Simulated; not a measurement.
# Ga2S3 (Cc): G0W0 levels on several kinds of atomic data

Aim: G0W0 levels of Ga2S3 (Cc) at Γ with PAW set soft_1, hard PAW, norm-conserving and all-electron data.

Program: an electronic-structure code. Level of theory: G0W0 on LDA, plane waves, several kinds of atomic data. Results are calculated unless marked as measured.

### Step 1. Set-up

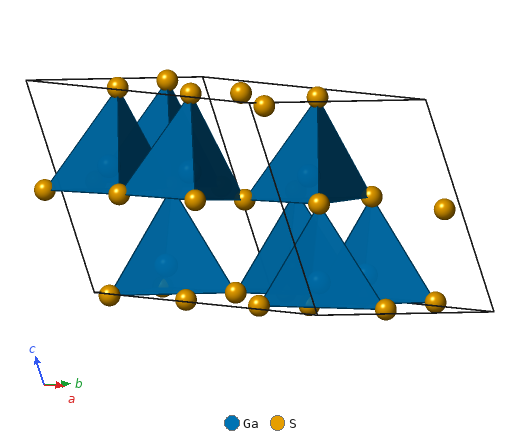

The starting structure, seen from a free direction (gallium blue, sulfur orange). This picture shows the conventional cell, with its axes. Bonds to atoms that aren't drawn are left out. Some periodic images of atoms are drawn too.

The cell and positions come from the Crystallography Open Database and are kept as given unless a step says otherwise.

### Step 2. PAW set soft_1 data

Now the one-shot GW correction: screening in the RPA, then the self-energy of the levels asked for. This step takes PAW set soft_1 files.

This step: G0W0 on LDA, plane waves, PAW; PAW set soft_1.

File input.yaml:

```yaml
crystal:
  lattice:
    - [5.5535, -3.1975, 0.0]
    - [5.5535, 3.1975, 0.0]
    - [-3.6339226554, 0.0, 6.0074160114]
  atoms:
    - { symbol: Ga, position: [0.63979, 0.44447, 0.12512] }
    - { symbol: Ga, position: [0.44447, 0.63979, 0.62512] }
    - { symbol: Ga, position: [0.2682, 0.13232, 0.11559] }
    - { symbol: Ga, position: [0.13232, 0.2682, 0.61559] }
    - { symbol: S, position: [0.9089, 0.0811, 0.9838] }
    - { symbol: S, position: [0.0811, 0.9089, 0.4838] }
    - { symbol: S, position: [0.4303, 0.2453, 0.4999] }
    - { symbol: S, position: [0.2453, 0.4303, 0.9999] }
    - { symbol: S, position: [0.5901, 0.7581, 0.0084] }
    - { symbol: S, position: [0.7581, 0.5901, 0.5084] }
kpoints:
  mp_grid: { grid: [2, 2, 2] }
hamiltonian:
  xc: lda
  pseudopotentials: { kind: paw, paw: { folder: soft_1 }, xc_functional: pbe }
scf:
  occupations: { method: fixed }
gw:
  n_empty_bands: 890
  ecut_chi: 150.0
  qp_bands: [v6, c3]
  qp_kpoints: [[0, 0, 0]]
  screening: { model: contour_deformation }
```

Command:

```console
$ dft run input.yaml --threads 3 --pin off --max-ram 92160MiB --backend cuda --events-out ev --progress --plain --runs-dir out --devices 1 --max-vram 13GiB
```

Numbers of over 12 decimals in the logs are rounded to 6 here.

The program printed:

```text
GPUs: using 1 of 1 available (devices: 1).
Engine: dft, x86_64-unknown-linux-gnu
Pseudopotentials: kind: paw
Pseudopotential: Ga, paw, valence charge 13, recommended cutoff 420 eV (normal), soft_1/Ga.paw
Pseudopotential: S, paw, valence charge 6, recommended cutoff 420 eV (normal), soft_1/S.paw
Functional definition: SPW92
  exchange = slater_x
  correlation = pw_c
device memory: the entry about to start is reckoned to put 3.9 GiB on a device that reports 37.4 GiB free (of which the cap on the GPU budget leaves the run 13.0 GiB)
GPU FFT provider: cuFFT
GPU libraries: cuBLAS 13.8.2, cuFFT 12.4.0, cuSOLVER 12.3.4
Crystal: 10 atoms, lattice volume = 213.351 Å³
Basis set: ecut = 420 eV, 4167 PW (Γ)
Bands: 54, of which v1, the nominal top of the filled ones, is band 44 counted from 1 (43 counted from 0)
Symmetry: 2 space group operations
Space group: Cc (ITA 9), of the structure as read, at distance tolerance 6.0e-5 Å
k-points: 6 of 8
Non-local potential: Ga, projectors of the file, l = 0: 2, l = 1: 2, l = 2: 3, l = 3: 1
Non-local potential: S, projectors of the file, l = 0: 2, l = 1: 2, l = 2: 1
PAW form: soft (Blöchl's): semilocal exchange-correlation on the pseudo side does not see the compensation charge
PAW frozen core: Ga, regenerated for the run's functional, and the local potential with it (the file was generated under x = pbe(κ = 0.804, μ = 0.219515), c = pbe(β = 0.066725))
PAW frozen core: S, regenerated for the run's functional, and the local potential with it (the file was generated under x = pbe(κ = 0.804, μ = 0.219515), c = pbe(β = 0.066725))
PAW one-centre angular grid: Ga, 590 points (default); XC on 64 Gauss nodes
PAW one-centre angular grid: S, 110 points (default); XC on 64 Gauss nodes
Initial density: superposition of atomic densities (chi_scale 0.1, normalization cell, long waves kept (reshape's long-wave potential 0.05 eV rms))
Initial wavefunctions: pseudopotential atomic-orbital guess
GPU buffer pool allocated for 97200 grid points (all kernels)
GPU transforms: local potential and band sums: pruned to the plane-wave sphere, on 45×45×48
Functional: x = slater, c = lda
SCF iter   1: F=—  HF=-20052.931854 eV  |F-HF|=—  |Δ(HF+E_count)|=         —  Δρ=4.90e-2  dr2=3.53e0  ethr=3.10e-3  ⟨swp⟩=5.0  Hψ=1117  notcnv=0  defer=44
preconditioner: auto → Resta (q_TF=auto, 2.354 Å⁻¹)  ε∞=3.8  [insulator: Δε(μ)=1.988 eV  Ē_g=14.336 eV  n_scr=52 (ndim 8)  ℏωp=23.8 eV  f_vac=0.000  ε∞_Penn≈3.8]
SCF iter   2: F=—  HF=-20052.032120 eV  |F-HF|=—  |Δ(HF+E_count)|=   9.00e-1  Δρ=2.28e-2  dr2=8.39e-1  ethr=3.10e-3  ⟨swp⟩=3.5  Hψ=658  notcnv=0  defer=47
SCF iter   3: F=—  HF=-20051.737635 eV  |F-HF|=—  |Δ(HF+E_count)|=   2.94e-1  Δρ=6.05e-3  dr2=6.39e-2  ethr=9.54e-4  ⟨swp⟩=3.0  Hψ=560  notcnv=0  defer=48
SCF iter   4: F=—  HF=-20051.691296 eV  |F-HF|=—  |Δ(HF+E_count)|=   4.63e-2  Δρ=2.04e-3  dr2=9.37e-3  ethr=7.26e-5  ⟨swp⟩=2.7  Hψ=576  notcnv=0  defer=48
SCF iter   5: F=—  HF=-20051.692232 eV  |F-HF|=—  |Δ(HF+E_count)|=   9.36e-4  Δρ=7.33e-4  dr2=1.41e-3  ethr=1.07e-5  ⟨swp⟩=2.0  Hψ=568  notcnv=0  defer=48
SCF iter   6: F=—  HF=-20051.692259 eV  |F-HF|=—  |Δ(HF+E_count)|=   2.71e-5  Δρ=1.78e-4  dr2=9.27e-5  ethr=1.60e-6  ⟨swp⟩=2.0  Hψ=414  notcnv=0  defer=48
SCF iter   7: F=—  HF=-20051.692285 eV  |F-HF|=—  |Δ(HF+E_count)|=   2.57e-5  Δρ=6.06e-5  dr2=1.03e-5  ethr=1.05e-7  ⟨swp⟩=2.0  Hψ=444  notcnv=0  defer=47
SCF iter   8: F=—  HF=-20051.692285 eV  |F-HF|=—  |Δ(HF+E_count)|=   1.62e-7  Δρ=1.88e-5  dr2=1.09e-6  ethr=1.17e-8  ⟨swp⟩=2.0  Hψ=432  notcnv=0  defer=47
SCF iter   9: F=-20051.692285 eV  HF=-20051.692285 eV  |F-HF|=8.84e-8  |Δ(HF+E_count)|=   2.99e-7  Δρ=6.13e-6  dr2=9.69e-8  ethr=1.14e-10  ⟨swp⟩=11.3  Hψ=1808  notcnv=0
SCF 1 converged in 9 iterations: F = -20051.692285 eV  dr2 = 9.69e-8
[...]
device memory: the entry about to start is reckoned to put 4.9 GiB on a device that reports 37.4 GiB free (of which the cap on the GPU budget leaves the run 13.0 GiB)
NSCF: frozen V_eff on 6 k-points
[...]
device memory: the entry about to start is reckoned to put 7.6 GiB on a device that reports 37.4 GiB free (of which the cap on the GPU budget leaves the run 13.0 GiB)
NSCF: frozen V_eff on 6 k-points
G₀W₀ screening: q 1/6
[... further progress lines ...]
device memory: the entry about to start is reckoned to put 1.1 GiB on a device that reports 34.7 GiB free (of which the cap on the GPU budget leaves the run 13.0 GiB)
NSCF: frozen V_eff on 1 k-points
device memory: the entry about to start is reckoned to put 1.2 GiB on a device that reports 36.9 GiB free (of which the cap on the GPU budget leaves the run 13.0 GiB)
NSCF: frozen V_eff on 1 k-points
device memory: the entry about to start is reckoned to put 1.1 GiB on a device that reports 36.9 GiB free (of which the cap on the GPU budget leaves the run 13.0 GiB)
NSCF: frozen V_eff on 1 k-points
SCF converged after 9 iterations
Free energy (F): -20051.692285 eV
Harris-Foulkes:  -20051.692285 eV  (|F-HF|=8.84e-8)
Internal energy: -20051.692285 eV  (E = F + TS)
E sigma→0 (E₀):  -20051.692285 eV
Fermi energy:    5.515357 eV
--- Per-component energies (eV) ---
  E_band       = -377.625015
  E_kinetic    = 1083.200391
  E_local      = -8026.295602  (includes V_loc(G=0)·N_el)
  E_nonlocal   = -145.664829
  E_hartree    = 4574.282217
  E_xc         = -778.747314
  E_vxc        = -720.102916  (∫ρ·V_xc dr)
  E_paw        = -11132.407715  (= ΣΔE_a)
  E_vpaw       = -1717.320708  (= ΣTr[D̂ρ^β])
  E_aug_tail   = -0.000851  (compensation charges beyond the density's cutoff)
  E_ewald      = -5633.891695
  E_core_change = 7.833111  (= ΣΔE_core)
  E_smearing   = -0.000000  (= −TS)
  E_closure    = 0.000000  (closes the sum)
  Σ components = -20051.692285   (vs F -20051.692285, Δ=0.00e0)
--- Band table (eV; the first three rows and the last of 6) ---
  k-point 0: bands = [... 40 lower, 4.4679, 4.8519, 4.9935, 5.5154, 7.1772, 7.7091, 8.5125, 8.7741, ... 6 higher]
  k-point 1: bands = [... 40 lower, 4.3926, 4.3926, 4.9073, 4.9073, 8.3016, 8.3016, 9.0388, 9.0388, ... 6 higher]
  k-point 2: bands = [... 40 lower, 4.0195, 4.1434, 4.3099, 5.3795, 7.8491, 7.9572, 8.5135, 8.7714, ... 6 higher]
  k-point 5: bands = [... 40 lower, 4.0156, 4.0156, 4.9237, 4.9237, 7.9013, 7.9013, 8.7172, 8.7172, ... 6 higher]
--- G₀W₀: contour deformation, 7 samples at zero and on the imaginary axis and 1 off it, 8 q-points, 890 empty bands' worth ---
  eigenvalues of the whole cell's RPA ε∞ on this k-mesh (on a slab, of 1 + 4πα/V) = 7.0207, 7.1739, 7.9202; static W/v taken at q = 0 is 0.135983
    ik  band        ε_KS         Σx   Σc(E_QP)       V_xc       Z   E_QP_lin       E_QP  E_QP is
     0    39      3.8834   -18.5347     2.2844   -15.5707  0.7349     3.1912     3.2037  root
     0    40      4.1714   -18.8514     2.3220   -15.8293  0.7389     3.4588     3.4713  root
     0    41      4.4679   -18.7617     2.3163   -15.7449  0.7371     3.7543     3.7674  root
     0    42      4.8519   -19.2632     2.0422   -16.5581  0.7438     4.1791     4.1891  root
     0    43      4.9935   -19.0689     2.1651   -16.2225  0.7403     4.3010     4.3123  root
     0    44      5.5154   -18.6956     2.2085   -15.7940  0.7367     4.8101     4.8222  root
     0    45      7.1772   -10.1506    -4.2771   -15.0555  0.7722     7.8127     7.8049  root
     0    46      7.7091    -9.5168    -4.2612   -14.4301  0.7720     8.3698     8.3611  root
     0    47      8.5125    -9.4530    -4.4474   -14.5485  0.7676     9.1700     9.1606  root
```

Elapsed: 27 s, on 1 × NVIDIA H100 80GB HBM3 (shared by 6 runs) with 3 threads of AMD EPYC 7R13 (Zen 3), shared host; peak memory 1.8 GiB; 32 s of CPU time.

In the SCF lines HF is the Harris–Foulkes energy and dr2 the Hartree energy of the density residual, in eV; the loop may stop once dr2 is under the threshold and the program's other checks hold. Hψ counts applications of the Hamiltonian.

Numbers from this step:

* bands summed: 934
* RPA ε∞ on this mesh (eigenvalues): 7.021, 7.174, 7.920
* plane waves in the screening matrix: 895
* q-points in the mesh: 8
* least direct G0W0 gap on the computed points: 2.983 eV

### Step 3. Hard PAW data

This step: G0W0 on LDA, plane waves, PAW.

Changes to input.yaml since step 2:

```diff
@@ -20,3 +20,3 @@
   xc: lda
-  pseudopotentials: { kind: paw, paw: { folder: soft_1 }, xc_functional: pbe }
+  pseudopotentials: { kind: paw, source: dft }
 scf:
```

The program printed:

```text
GPUs: using 1 of 1 available (devices: 1).
[...]
GPU FFT provider: cuFFT
GPU libraries: cuBLAS 13.8.2, cuFFT 12.4.0, cuSOLVER 12.3.4
Crystal: 10 atoms, lattice volume = 213.351 Å³
Basis set: ecut = 1020 eV, 15785 PW (Γ)
Bands: 72, of which v1, the nominal top of the filled ones, is band 60 counted from 1 (59 counted from 0)
[... 1 set-up line left out ...]
[...]
k-points: 6 of 8
[...]
GPU buffer pool allocated for 506250 grid points (all kernels)
[...]
SCF iter   1: F=—  HF=-38576.776605 eV  |F-HF|=—  |Δ(HF+E_count)|=         —  Δρ=4.96e-2  dr2=4.02e0  ethr=3.10e-3  ⟨swp⟩=6.0  Hψ=1421  notcnv=0  defer=60
[...]
SCF iter   9: F=-38575.431049 eV  HF=-38575.431049 eV  |F-HF|=1.27e-8  |Δ(HF+E_count)|=   6.03e-8  Δρ=2.86e-6  dr2=2.15e-8  ethr=8.33e-11  ⟨swp⟩=17.0  Hψ=2658  notcnv=0
SCF 1 converged in 9 iterations: F = -38575.431049 eV  dr2 = 2.15e-8
[...]
NSCF: frozen V_eff on 6 k-points
[...]
G₀W₀ screening: q 1/6
[... further progress lines ...]
[...]
SCF converged after 9 iterations
Free energy (F): -38575.431049 eV
[...]
Internal energy: -38575.431049 eV  (E = F + TS)
E sigma→0 (E₀):  -38575.431049 eV
Fermi energy:    6.144628 eV
[...]
--- Band table (eV; the first three rows and the last of 6) ---
  k-point 0: bands = [... 56 lower, 5.0972, 5.4809, 5.6229, 6.1446, 7.8056, 8.3358, 9.1402, 9.4016, ... 8 higher]
  k-point 1: bands = [... 56 lower, 5.0220, 5.0220, 5.5366, 5.5366, 8.9288, 8.9288, 9.6675, 9.6675, ... 8 higher]
  k-point 2: bands = [... 56 lower, 4.6487, 4.7727, 4.9392, 6.0089, 8.4767, 8.5849, 9.1406, 9.3983, ... 8 higher]
  k-point 5: bands = [... 56 lower, 4.6443, 4.6443, 5.5531, 5.5531, 8.5289, 8.5289, 9.3441, 9.3441, ... 8 higher]
[...]
0    55      4.5115   -18.5412     2.2981   -15.5794  0.7351     3.8360     3.8477  root
     0    56      4.8009   -18.8555     2.3371   -15.8356  0.7391     4.1065     4.1182  root
     0    57      5.0972   -18.7665     2.3309   -15.7524  0.7373     4.4017     4.4141  root
     0    58      5.4809   -19.2700     2.0601   -16.5675  0.7441     4.8293     4.8386  root
     0    59      5.6229   -19.0735     2.1817   -16.2294  0.7405     4.9500     4.9606  root
     0    60      6.1446   -18.6995     2.2229   -15.8000  0.7370     5.4566     5.4681  root
     0    61      7.8056   -10.1893    -4.2703   -15.0940  0.7724     8.4479     8.4400  root
     0    62      8.3358    -9.5416    -4.2595   -14.4588  0.7721     9.0024     8.9936  root
     0    63      9.1402    -9.4743    -4.4456   -14.5745  0.7677     9.8043     9.7948  root
```

It took 30 s on 1 × NVIDIA H100 80GB HBM3 (shared by 6 runs) with 3 threads; peak memory 3.4 GiB; 32 s of CPU time.

Numbers from this step:

| Property | Result |
| --- | --- |
| bands summed | 950 |
| RPA ε∞ on this mesh (eigenvalues) | 7.028, 7.183, 7.929 |
| plane waves in the screening matrix | 895 |
| q-points in the mesh | 8 |
| least direct G0W0 gap on the computed points | 2.972 eV |

### Step 4. Norm-conserving data

This step: G0W0 on LDA, plane waves, norm-conserving pseudopotentials.

Changes to input.yaml since step 3:

```diff
@@ -20,3 +20,3 @@
   xc: lda
-  pseudopotentials: { kind: paw, source: dft }
+  pseudopotentials: { kind: nc }
 scf:
```

The program printed:

```text
GPUs: using 1 of 1 available (devices: 1).
[...]
GPU FFT provider: cuFFT
GPU libraries: cuBLAS 13.8.2, cuFFT 12.4.0, cuSOLVER 12.3.4
Crystal: 10 atoms, lattice volume = 213.351 Å³
Basis set: ecut = 1088.45545 eV, 17369 PW (Γ)
Bands: 54, of which v1, the nominal top of the filled ones, is band 44 counted from 1 (43 counted from 0)
[... 1 set-up line left out ...]
[...]
k-points: 6 of 8
[...]
0    42      5.2711   -19.2986     2.0554   -16.5969  0.7441     4.6154     4.6248  root
     0    43      5.4160   -19.0956     2.1790   -16.2515  0.7405     4.7403     4.7510  root
     0    44      5.9378   -18.7263     2.2198   -15.8300  0.7370     5.2499     5.2615  root
     0    45      7.6049   -10.2279    -4.2660   -15.1444  0.7725     8.2638     8.2554  root
     0    46      8.1320    -9.5703    -4.2561   -14.4997  0.7722     8.8145     8.8052  root
     0    47      8.9383    -9.5012    -4.4460   -14.6115  0.7678     9.6124     9.6025  root
[key lines of the parts left out:]
SCF converged after 8 iterations
Free energy (F): -10123.949391 eV
Fermi energy:    5.937836 eV
```

Run time: 32 s. Hardware: 1 × NVIDIA H100 80GB HBM3 (shared by 6 runs) with 3 threads; peak memory 3.4 GiB; 41 s of CPU time.

This step gave:

| Item | Value |
| --- | --- |
| bands summed | 934 |
| RPA ε∞ on this mesh (eigenvalues) | 6.999, 7.156, 7.894 |
| plane waves in the screening matrix | 895 |
| least direct G0W0 gap on the computed points | 2.994 eV |

### Step 5. All-electron data

This step: G0W0 on LDA, plane waves, all-electron datasets made for the crystal.

Changes to input.yaml since step 4:

```diff
@@ -20,3 +20,3 @@
   xc: lda
-  pseudopotentials: { kind: nc }
+  pseudopotentials: { kind: all_electron }
 scf:
```

The program printed:

```text
GPUs: using 1 of 1 available (devices: 1).
[...]
GPU FFT provider: cuFFT
GPU libraries: cuBLAS 13.8.2, cuFFT 12.4.0, cuSOLVER 12.3.4
Crystal: 10 atoms, lattice volume = 213.351 Å³
Basis set: ecut = 2805 eV, 71999 PW (Γ)
Bands: 132, of which v1, the nominal top of the filled ones, is band 110 counted from 1 (109 counted from 0)
[... 1 set-up line left out ...]
[...]
k-points: 6 of 8
[...]
0   108      6.9859   -19.3012     2.0329   -16.6029  0.7450     6.3106     6.3207  root
     0   109      7.1283   -19.1040     2.1553   -16.2641  0.7415     6.4323     6.4438  root
     0   110      7.6495   -18.7293     2.1972   -15.8332  0.7379     6.9383     6.9507  root
     0   111      9.3156   -10.2034    -4.2989   -15.1150  0.7733     9.9357     9.9283  root
     0   112      9.8433    -9.5545    -4.2787   -14.4759  0.7728    10.4945    10.4860  root
     0   113     10.6472    -9.4866    -4.4626   -14.5910  0.7684    11.2982    11.2890  root
[key lines of the parts left out:]
SCF converged after 10 iterations
Free energy (F): -276283.581540 eV
Fermi energy:    7.649535 eV
```

It took 2.3 min on 1 × NVIDIA H100 80GB HBM3 (shared by 6 runs) with 3 threads; peak memory 9.8 GiB.

This step gave:

| Quantity | Value |
| --- | --- |
| bands summed | 1000 |
| RPA ε∞ on this mesh (eigenvalues) | 7.020, 7.175, 7.915 |
| plane waves in the screening matrix | 895 |
| least direct G0W0 gap on the computed points | 2.978 eV |

### Step 6. The levels at Γ

LDA levels at Γ, in eV from the top filled level at Γ, which need not be the valence top:

```tsv
band	PAW set soft_1	hard PAW	norm-conserving	all-electron
v6	-1.632	-1.633	-1.640	-1.634
v5	-1.344	-1.344	-1.344	-1.344
v4	-1.047	-1.047	-1.048	-1.047
v3	-0.663	-0.664	-0.667	-0.664
v2	-0.522	-0.522	-0.522	-0.521
v1	0.000	0.000	0.000	0.000
c1	1.662	1.661	1.667	1.666
c2	2.194	2.191	2.194	2.194
c3	2.997	2.996	3.000	2.998
```

G0W0 levels at Γ, in eV from the top filled level at Γ, which need not be the valence top:

```tsv
band	PAW set soft_1	hard PAW	norm-conserving	all-electron
v6	-1.618	-1.620	-1.630	-1.619
v5	-1.351	-1.350	-1.353	-1.349
v4	-1.055	-1.054	-1.057	-1.053
v3	-0.633	-0.630	-0.637	-0.630
v2	-0.510	-0.507	-0.510	-0.507
v1	0.000	0.000	0.000	0.000
c1	2.983	2.972	2.994	2.978
c2	3.539	3.526	3.544	3.535
c3	4.338	4.327	4.341	4.338
```

Times are wall times on 1 × NVIDIA H100 80GB HBM3 (shared by 6 runs) with 3 threads of AMD EPYC 7R13 (Zen 3), shared host, good to a factor of about two.

```tsv
data	cutoff (eV)	plane waves	electrons	time	host memory (GiB)
PAW set soft_1	420	4167	88.0	27 s	1.8
hard PAW	1020	15785	120.0	30 s	3.4
norm-conserving	1088	17369	88.0	32 s	3.4
all-electron	2805	71999	220.0	2.3 min	9.8
```

### Step 7. Outcome

```
PAW set soft_1  : direct gap at Γ 2.98 eV (start 1.66 eV)
hard PAW        : direct gap at Γ 2.97 eV (start 1.66 eV)
norm-conserving : direct gap at Γ 2.99 eV (start 1.67 eV)
all-electron    : direct gap at Γ 2.98 eV (start 1.67 eV)
settings        : 2×2×2 mesh, 890 empty bands, screening to 150 eV
```

What this shows: Against the all-electron run, the direct G0W0 gap at Γ differs by +0.01 eV (PAW set soft_1), −0.01 eV (hard PAW) and +0.02 eV (norm-conserving), and the starting gap by −0.004, −0.01 and +0.001 eV. The largest difference in any level is +0.02 eV, for c1 on norm-conserving data. All runs share mesh, empty bands and screening cutoff, which are modest; harder data converge more slowly in bands, so part of the differences is basis error. The many-body steps are scalar-relativistic: spin-orbit coupling is not in them.

[Paths, hosts, dates, memory and timing lines, banners, echoed tables and standing remarks are left out of the program output.]

[Logs are printed without paths, hosts, clocks, repeated set-up lines and the standing remarks that a program may print on its own settings, such as how far it seeks lower states.]

[Runs of the session that timed out or met a known fault of the program may be left out.]

[Cells called generated may have been cut or substituted from an entry of the Crystallography Open Database or the Materials Project.]

[Hosts, paths, dates, database ids (printed as entryN), source tags and the programs' standing remarks are cut or masked in the printed files.]
